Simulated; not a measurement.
## Geometry relaxation of HfO$_{2}$ (part 1 of 2)

HfO$_{2}$ (P4₂/mnm, 6 atoms in the cell), computed with DFT r2SCAN, scalar-relativistic, plane waves, PAW, no spin polarisation.

The structure was made by swapping elements on the sites of another compound; it need not be a known phase. It belongs to a series of runs on one base structure; here: Ti -> Hf on all its sites, cell and atoms relaxed.

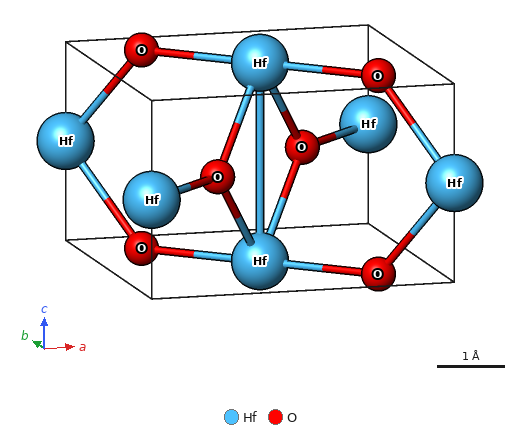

The input geometry (ball-and-stick view of the cell of the calculation, seen slightly off an axis). An atom can appear more than once, as a periodic image.

## Input
```yaml
crystal:
  lattice:
    - [4.7461356658, 0.0, 0.0]
    - [0.0, 4.7461356658, 0.0]
    - [0.0, 0.0, 3.0502564017]
  atoms:
    - { symbol: Hf, position: [0.5, 0.5, 0.0] }
    - { symbol: Hf, position: [0.0, 0.0, 0.5] }
    - { symbol: O, position: [0.6953609384, 0.6953609384, 0.5] }
    - { symbol: O, position: [0.8046390616, 0.1953609384, 0.0] }
    - { symbol: O, position: [0.1953609384, 0.8046390616, 0.0] }
    - { symbol: O, position: [0.3046390616, 0.3046390616, 0.5] }
basis:
  ecutwfc: 500
kpoints:
  mp_grid: { grid: [4, 4, 6] }
hamiltonian:
  xc: r2scan
scf:
  occupations: { method: gaussian, width: 0.1 }
output:
  forces: true
  stress: true
  eigenvalues: true
relax:
  adjacent_minimum: "off"
  f_tol: 0.05
  max_steps: 60
  cell: { stress_tol: 0.5 }
```

Launch command:
```bash
dft run input.yaml --threads 2 --pin off --max-ram 5120MiB --backend cpu --events-out ev --progress --plain --runs-dir out
```

## Output
```
Engine: dft, x86_64-unknown-linux-gnu
Pseudopotentials: kind: paw
Pseudopotential: Hf, paw, valence charge 26, recommended cutoff 500 eV (meta_gga), Hf.paw
Pseudopotential: O, paw, valence charge 6, recommended cutoff 500 eV (meta_gga), O.paw
Functional definition: r2SCAN
  parameter k0 = 0.174
  parameter k1 = 0.065
  parameter a1 = 4.9479
  exchange = r2scan_x(k0 = k0, k1 = k1, a1 = a1)
  correlation = r2scan_c
Crystal: 6 atoms, lattice volume = 68.709 Å³
Basis set: ecut = 500 eV, 1787 PW (Γ), exchange–correlation on 144×144×96 points (64 copies of the dense FFT grid, shifted against one another)
Bands: 46, of which v1, the nominal top of the filled ones, is band 38 counted from 1 (37 counted from 0)
Symmetry: 16 space group operations
Space group: P42/mnm (ITA 136), of the structure as read, at distance tolerance 4.1e-5 Å
k-points: 24 of 96
Non-local potential: Hf, projectors of the file, l = 0: 3, l = 1: 2, l = 2: 2, l = 3: 3
Non-local potential: O, projectors of the file, l = 0: 2, l = 1: 2, l = 2: 1
PAW form: soft (Blöchl's): semilocal exchange-correlation on the pseudo side does not see the compensation charge
PAW frozen core: Hf, regenerated for the run's functional (the file was generated under x = pbe(κ = 0.804, μ = 0.2195149727645171), c = pbe(β = 0.06672455060314922))
PAW frozen core: O, regenerated for the run's functional (the file was generated under x = pbe(κ = 0.804, μ = 0.2195149727645171), c = pbe(β = 0.06672455060314922))
PAW one-centre angular grid: Hf, 974 points (default); XC on 160 Gauss nodes
PAW one-centre angular grid: O, 302 points (default); XC on 160 Gauss nodes
Initial density: superposition of atomic densities (neutral atoms: chi_scale 0, normalization atom), corrected by the library's trained network
Initial wavefunctions: pseudopotential atomic-orbital guess
Functional: x = r2scan, c = r2scan; τ floored in thin density (d = 2e-4 eV/Å³)
SCF iter   1: F=—  HF=-33751.895312 eV  |F-HF|=—  |Δ(HF+E_count)|=         —  Δρ=1.06e-2  dr2=5.67e-2  dr2_τ=4.59e-1  ethr=1.77e-3  ⟨swp⟩=5.4  Hψ=3646  notcnv=0
preconditioner: auto → Resta (q_TF=auto, 2.775 Å⁻¹)  ε∞=4.8  [insulator: Δε(μ)=4.965 eV  Ē_g=19.437 eV  σ=0.100 eV  W_gap=1.00  n_scr=22 (ndim 8)  ℏωp=38.0 eV  f_vac=0.081  D(μ)=0.00/eV (n_scr^D=0)  ε∞_Penn≈4.8]
SCF iter   2: F=—  HF=-33751.986640 eV  |F-HF|=—  |Δ(HF+E_count)|=   9.13e-2  Δρ=5.56e-3  dr2=1.65e-2  dr2_τ=2.49e-3  ethr=7.46e-5  ⟨swp⟩=2.0  Hψ=2355  notcnv=0  defer=45
SCF iter   3: F=—  HF=-33751.984574 eV  |F-HF|=—  |Δ(HF+E_count)|=   2.07e-3  Δρ=3.58e-3  dr2=4.20e-3  dr2_τ=7.83e-4  ethr=2.17e-5  ⟨swp⟩=2.0  Hψ=1599  notcnv=0  defer=45
SCF iter   4: F=—  HF=-33751.984654 eV  |F-HF|=—  |Δ(HF+E_count)|=   8.06e-5  Δρ=1.34e-3  dr2=1.03e-3  dr2_τ=9.10e-5  ethr=5.53e-6  ⟨swp⟩=2.0  Hψ=1788  notcnv=0  defer=45
SCF iter   5: F=—  HF=-33751.984609 eV  |F-HF|=—  |Δ(HF+E_count)|=   4.56e-5  Δρ=2.25e-4  dr2=2.29e-5  dr2_τ=3.70e-6  ethr=1.35e-6  ⟨swp⟩=2.0  Hψ=1769  notcnv=0  defer=45
SCF iter   6: F=—  HF=-33751.984629 eV  |F-HF|=—  |Δ(HF+E_count)|=   2.05e-5  Δρ=8.05e-5  dr2=4.49e-6  dr2_τ=2.52e-7  ethr=3.01e-8  ⟨swp⟩=2.0  Hψ=1956  notcnv=0  defer=45
SCF iter   7: F=—  HF=-33751.984629 eV  |F-HF|=—  |Δ(HF+E_count)|=   4.68e-7  Δρ=1.04e-5  dr2=1.02e-7  dr2_τ=9.27e-9  ethr=5.90e-9  ⟨swp⟩=2.0  Hψ=1774  notcnv=0  defer=45
SCF iter   8: F=-33751.984629 eV  HF=-33751.984629 eV  |F-HF|=3.77e-9  |Δ(HF+E_count)|=   1.07e-8  Δρ=2.34e-6  dr2=4.73e-9  dr2_τ=1.48e-10  ethr=1.32e-10  ⟨swp⟩=9.3  Hψ=4431  notcnv=0
SCF 1 converged in 8 iterations: F = -33751.984629 eV  dr2 = 4.73e-9
  greatest PAW one-centre occupation: 0.999 electrons in one spin orbital (limit 2), on the Hf atom at site 1 (counted from 0), in its partial waves of l = 3
relax step   1: F+E_penalty+E_count = -33751.98462886 eV  Δ(F+E_penalty+E_count) = +0.000e0 eV  max|allowed force component| = 4.854e-1 eV/Å  Δτ_max = 0.0000 Å  P = +28.359 GPa  Ω = 68.709 Å³  (8 SCF iters, dr2 threshold 1.00e-7 eV, accepted)
Crystal: 6 atoms, lattice volume = 74.699 Å³
Basis set: ecut = 500 eV, 1931 PW (Γ), exchange–correlation on 144×144×96 points (64 copies of the dense FFT grid, shifted against one another)
Initial density: handed on by an earlier stage of this run
Initial wavefunctions: those handed on with the density
iter 1 solved again at ethr=1.54e-4 eV; its pass at ethr=3.10e-3 eV (dr2=1.17e-1 eV) is discarded
SCF iter   1: F=—  HF=-33752.283113 eV  |F-HF|=—  |Δ(HF+E_count)|=         —  Δρ=1.14e-2  dr2=1.19e-1  dr2_τ=5.32e-1  ethr=1.54e-4  ⟨swp⟩=1.6  Hψ=5833  notcnv=0
preconditioner: auto → Resta (q_TF=auto, 2.736 Å⁻¹)  ε∞=4.8  [insulator: Δε(μ)=4.678 eV  Ē_g=18.725 eV  σ=0.100 eV  W_gap=1.00  n_scr=30 (ndim 8)  ℏωp=36.5 eV  f_vac=0.121  D(μ)=0.00/eV (n_scr^D=0)  ε∞_Penn≈4.8]
SCF iter   2: F=—  HF=-33752.622265 eV  |F-HF|=—  |Δ(HF+E_count)|=   3.39e-1  Δρ=6.67e-3  dr2=4.36e-2  dr2_τ=1.03e-3  ethr=1.54e-4  ⟨swp⟩=2.0  Hψ=2201  notcnv=0
SCF iter   3: F=—  HF=-33752.613235 eV  |F-HF|=—  |Δ(HF+E_count)|=   9.03e-3  Δρ=4.26e-3  dr2=1.24e-2  dr2_τ=1.22e-3  ethr=5.74e-5  ⟨swp⟩=2.0  Hψ=1994  notcnv=0
SCF iter   4: F=—  HF=-33752.607651 eV  |F-HF|=—  |Δ(HF+E_count)|=   5.58e-3  Δρ=1.61e-3  dr2=1.88e-3  dr2_τ=1.21e-4  ethr=1.63e-5  ⟨swp⟩=2.0  Hψ=1930  notcnv=0
SCF iter   5: F=—  HF=-33752.608099 eV  |F-HF|=—  |Δ(HF+E_count)|=   4.48e-4  Δρ=1.15e-3  dr2=8.47e-4  dr2_τ=1.09e-4  ethr=2.47e-6  ⟨swp⟩=2.0  Hψ=1984  notcnv=0
SCF iter   6: F=—  HF=-33752.607794 eV  |F-HF|=—  |Δ(HF+E_count)|=   3.04e-4  Δρ=3.75e-4  dr2=8.10e-5  dr2_τ=1.03e-5  ethr=1.11e-6  ⟨swp⟩=2.0  Hψ=1822  notcnv=0
SCF iter   7: F=—  HF=-33752.607810 eV  |F-HF|=—  |Δ(HF+E_count)|=   1.52e-5  Δρ=9.74e-5  dr2=6.59e-6  dr2_τ=5.53e-7  ethr=1.07e-7  ⟨swp⟩=2.5  Hψ=2036  notcnv=0
SCF iter   8: F=-33752.607810 eV  HF=-33752.607810 eV  |F-HF|=9.22e-8  |Δ(HF+E_count)|=   2.11e-7  Δρ=1.83e-5  dr2=2.56e-7  dr2_τ=1.94e-8  ethr=7.89e-10  ⟨swp⟩=4.7  Hψ=5483  notcnv=0
SCF 2 converged in 8 iterations: F = -33752.607810 eV  dr2 = 2.56e-7
  greatest PAW one-centre occupation: 0.999 electrons in one spin orbital (limit 2), on the Hf atom at site 0 (counted from 0), in its partial waves of l = 3
relax step   2: F+E_penalty+E_count = -33752.60780977 eV  Δ(F+E_penalty+E_count) = -6.232e-1 eV  max|allowed force component| = 1.625e-1 eV/Å  Δτ_max = 0.0095 Å  P = +2.663 GPa  Ω = 74.699 Å³  energy of the carried Pulay correction = -3.110e-3 eV  (8 SCF iters, dr2 threshold 6.00e-7 eV, accepted)
Crystal: 6 atoms, lattice volume = 75.391 Å³
iter 1 solved again at ethr=2.93e-6 eV; its pass at ethr=3.10e-3 eV (dr2=2.23e-3 eV) is discarded
SCF iter   1: F=—  HF=-33752.613486 eV  |F-HF|=—  |Δ(HF+E_count)|=         —  Δρ=1.33e-3  dr2=1.75e-3  dr2_τ=9.38e-3  ethr=2.93e-6  ⟨swp⟩=2.0  Hψ=5374  notcnv=0
preconditioner: auto → Resta (q_TF=auto, 2.732 Å⁻¹)  ε∞=4.7  [insulator: Δε(μ)=4.560 eV  Ē_g=18.800 eV  σ=0.100 eV  W_gap=1.00  n_scr=30 (ndim 8)  ℏωp=36.3 eV  f_vac=0.098  D(μ)=0.00/eV (n_scr^D=0)  ε∞_Penn≈4.7]
SCF iter   2: F=—  HF=-33752.617359 eV  |F-HF|=—  |Δ(HF+E_count)|=   3.87e-3  Δρ=7.67e-4  dr2=6.30e-4  dr2_τ=1.65e-5  ethr=2.30e-6  ⟨swp⟩=2.0  Hψ=1987  notcnv=0
SCF iter   3: F=—  HF=-33752.617243 eV  |F-HF|=—  |Δ(HF+E_count)|=   1.16e-4  Δρ=4.50e-4  dr2=1.55e-4  dr2_τ=1.57e-5  ethr=8.29e-7  ⟨swp⟩=2.0  Hψ=1824  notcnv=0
SCF iter   4: F=—  HF=-33752.617131 eV  |F-HF|=—  |Δ(HF+E_count)|=   1.12e-4  Δρ=1.75e-4  dr2=2.33e-5  dr2_τ=1.46e-6  ethr=2.05e-7  ⟨swp⟩=2.0  Hψ=1937  notcnv=0
SCF iter   5: F=—  HF=-33752.617135 eV  |F-HF|=—  |Δ(HF+E_count)|=   3.83e-6  Δρ=8.97e-5  dr2=5.97e-6  dr2_τ=8.03e-7  ethr=3.06e-8  ⟨swp⟩=2.0  Hψ=1903  notcnv=0
SCF iter   6: F=—  HF=-33752.617134 eV  |F-HF|=—  |Δ(HF+E_count)|=   1.41e-6  Δρ=5.91e-5  dr2=1.86e-6  dr2_τ=2.43e-7  ethr=7.86e-9  ⟨swp⟩=2.0  Hψ=1943  notcnv=0
SCF iter   7: F=-33752.617133 eV  HF=-33752.617133 eV  |F-HF|=4.18e-9  |Δ(HF+E_count)|=   9.46e-8  Δρ=8.85e-6  dr2=5.84e-8  dr2_τ=6.01e-9  ethr=7.89e-10  ⟨swp⟩=6.2  Hψ=5286  notcnv=0
SCF 3 converged in 7 iterations: F = -33752.617133 eV  dr2 = 5.84e-8
relax step   3: F+E_penalty+E_count = -33752.61713348 eV  Δ(F+E_penalty+E_count) = -9.324e-3 eV  max|allowed force component| = 5.795e-2 eV/Å  Δτ_max = 0.0042 Å  P = +0.248 GPa  Ω = 75.391 Å³  energy of the carried Pulay correction = -3.452e-3 eV  (7 SCF iters, dr2 threshold 6.00e-7 eV, accepted)
Crystal: 6 atoms, lattice volume = 75.398 Å³
iter 1 solved again at ethr=4.07e-7 eV; its pass at ethr=3.10e-3 eV (dr2=3.09e-4 eV) is discarded
SCF iter   1: F=—  HF=-33752.618178 eV  |F-HF|=—  |Δ(HF+E_count)|=         —  Δρ=6.78e-4  dr2=3.50e-4  dr2_τ=1.84e-3  ethr=4.07e-7  ⟨swp⟩=3.2  Hψ=5757  notcnv=0
preconditioner: auto → Resta (q_TF=auto, 2.732 Å⁻¹)  ε∞=4.7  [insulator: Δε(μ)=4.535 eV  Ē_g=18.807 eV  σ=0.100 eV  W_gap=1.00  n_scr=30 (ndim 8)  ℏωp=36.3 eV  f_vac=0.096  D(μ)=0.00/eV (n_scr^D=0)  ε∞_Penn≈4.7]
SCF iter   2: F=—  HF=-33752.618537 eV  |F-HF|=—  |Δ(HF+E_count)|=   3.59e-4  Δρ=3.83e-4  dr2=1.07e-4  dr2_τ=4.03e-6  ethr=4.07e-7  ⟨swp⟩=2.0  Hψ=1991  notcnv=0
SCF iter   3: F=—  HF=-33752.618505 eV  |F-HF|=—  |Δ(HF+E_count)|=   3.16e-5  Δρ=1.23e-4  dr2=7.19e-6  dr2_τ=1.36e-6  ethr=1.41e-7  ⟨swp⟩=2.0  Hψ=1955  notcnv=0
SCF iter   4: F=—  HF=-33752.618506 eV  |F-HF|=—  |Δ(HF+E_count)|=   2.41e-7  Δρ=6.15e-5  dr2=1.30e-6  dr2_τ=1.26e-7  ethr=9.45e-9  ⟨swp⟩=2.0  Hψ=1993  notcnv=0
SCF iter   5: F=-33752.618506 eV  HF=-33752.618507 eV  |F-HF|=1.53e-7  |Δ(HF+E_count)|=   9.01e-7  Δρ=2.25e-5  dr2=2.61e-7  dr2_τ=2.36e-8  ethr=7.89e-10  ⟨swp⟩=6.6  Hψ=5210  notcnv=0
SCF 4 converged in 5 iterations: F = -33752.618506 eV  dr2 = 2.61e-7
relax step   4: F+E_penalty+E_count = -33752.61850642 eV  Δ(F+E_penalty+E_count) = -1.373e-3 eV  max|allowed force component| = 3.941e-3 eV/Å  Δτ_max = 0.0021 Å  P = -0.029 GPa  Ω = 75.398 Å³  energy of the carried Pulay correction = -3.456e-3 eV  (5 SCF iters, dr2 threshold 6.00e-7 eV, accepted)
Initial wavefunctions: pseudopotential atomic-orbital guess (no wavefunctions were taken with the density)
iter 1 solved again at ethr=1.03e-7 eV; its pass at ethr=3.10e-3 eV (dr2=7.79e-5 eV) is discarded
SCF iter   1: F=—  HF=-33752.620818 eV  |F-HF|=—  |Δ(HF+E_count)|=         —  Δρ=4.24e-4  dr2=4.81e-6  dr2_τ=1.11e-5  ethr=1.03e-7  ⟨swp⟩=3.2  Hψ=6654  notcnv=0
preconditioner: auto → Resta (q_TF=auto, 2.732 Å⁻¹)  ε∞=4.7  [insulator: Δε(μ)=4.533 eV  Ē_g=18.807 eV  σ=0.100 eV  W_gap=1.00  n_scr=30 (ndim 8)  ℏωp=36.3 eV  f_vac=0.096  D(μ)=0.00/eV (n_scr^D=0)  ε∞_Penn≈4.7]
SCF iter   2: F=—  HF=-33752.621251 eV  |F-HF|=—  |Δ(HF+E_count)|=   4.34e-4  Δρ=2.18e-4  dr2=1.52e-6  dr2_τ=2.13e-5  ethr=6.33e-9  ⟨swp⟩=2.0  Hψ=2016  notcnv=0
SCF iter   3: F=—  HF=-33752.621338 eV  |F-HF|=—  |Δ(HF+E_count)|=   8.65e-5  Δρ=9.37e-5  dr2=2.98e-7  dr2_τ=3.85e-6  ethr=1.99e-9  ⟨swp⟩=2.0  Hψ=1820  notcnv=0
SCF iter   4: F=—  HF=-33752.621358 eV  |F-HF|=—  |Δ(HF+E_count)|=   2.00e-5  Δρ=5.94e-6  dr2=1.26e-8  dr2_τ=1.04e-8  ethr=3.92e-10  ⟨swp⟩=2.0  Hψ=1936  notcnv=0
SCF iter   5: F=-33752.621358 eV  HF=-33752.621358 eV  |F-HF|=4.85e-9  |Δ(HF+E_count)|=   3.41e-8  Δρ=2.31e-6  dr2=2.90e-9  dr2_τ=1.40e-9  ethr=7.89e-12  ⟨swp⟩=4.5  Hψ=4065  notcnv=0
SCF 5 converged in 5 iterations: F = -33752.621358 eV  dr2 = 2.90e-9
relax step   5: F+E_penalty+E_count = -33752.62135792 eV  Δ(F+E_penalty+E_count) = -2.851e-3 eV  max|allowed force component| = 3.723e-3 eV/Å  Δτ_max = 0.0000 Å  P = -0.041 GPa  Ω = 75.398 Å³  stress off target by 4.59e-2 GPa  SCF on the basis re-selected at this cell (its energy is not comparable with the rows above)  (5 SCF iters)
```

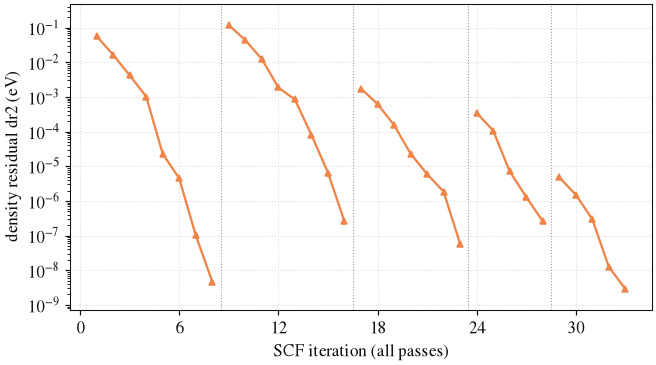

Convergence of the self-consistent field: density residual dr2 against the SCF iteration. The dotted lines part the SCF passes of the relaxation: geometry steps, rejected trials and re-solves on a re-selected basis. The 5 passes take 5 to 8 iterations each, 33 in all.

Timing: the r2SCAN cell relaxation behind this (6 atoms in its input) needed 17 s (wall time) on 2 threads of Intel Xeon Platinum 8488C (Sapphire Rapids), with a peak memory of 0.62 GiB. The host was shared with other jobs. The program was a development build.
